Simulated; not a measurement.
# TiO₂: thermopower of holes and electrons

TiO₂ (space group Pmm2, No. 25), a = 3.136 Å, b = 5.679 Å and c = 3.823 Å. The bands were computed in the unnamed code with r²SCAN on 8 × 8 × 10 k-points. The curves assume rigid bands and one relaxation time τ for all carriers. The cell was relaxed with PBEsol.

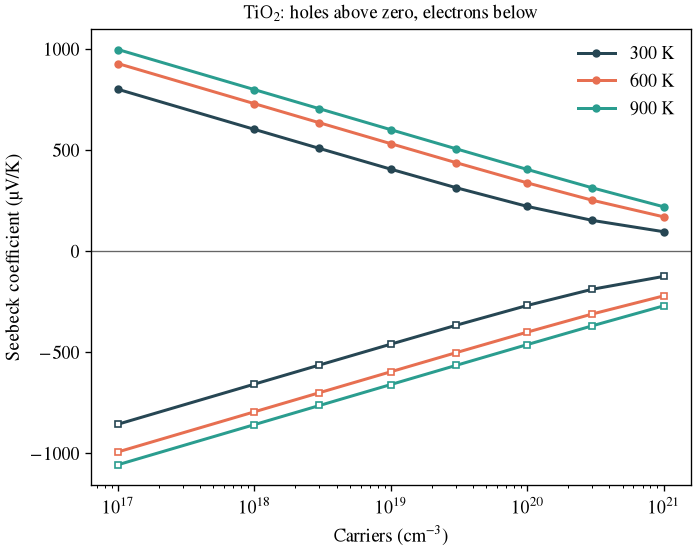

At 300 K and 10²⁰ carriers per cm³, S is 220 µV/K for holes and −270 µV/K for electrons. The density-of-states masses at 300 K, all valleys counted, are 2.1 m_e for holes and 3.5 m_e for electrons; the heavier side has the larger |S|. Between 10¹⁸ and 10¹⁹ cm⁻³ |S| of electrons falls by 198 µV/K, close to (k_B/e) ln 10 = 198 µV/K, the step per tenfold doping when carriers are few enough for Boltzmann statistics. From 10²⁰ to 10²¹ cm⁻³ |S| of electrons falls by only 144 µV/K; at the heavier doping the Fermi level lies 0.08 eV inside the band. Heating from 300 to 900 K raises |S| at every doping shown. This is not the usual form of TiO₂, which has the space group P4₂/mnm.

Wall times in the study that this comes from, which may hold more runs than are used here (unnamed code, r2SCAN, TiO2, 12 atoms, k-mesh 4×4×6, cutoff 600 eV), all on 4 threads of Arm Neoverse V1, shared host:

| run | dense mesh | wall time |
| --- | --- | --- |
| SCF | – | 24 s |
| SCF, dense-mesh levels and bands, from a saved state | 8×8×10 | 1.7 min |
| SCF and states at listed k-points, from a saved state | – | 2 min |

Each time is that of one step. Some steps read the files of earlier runs, which need not all be listed here.
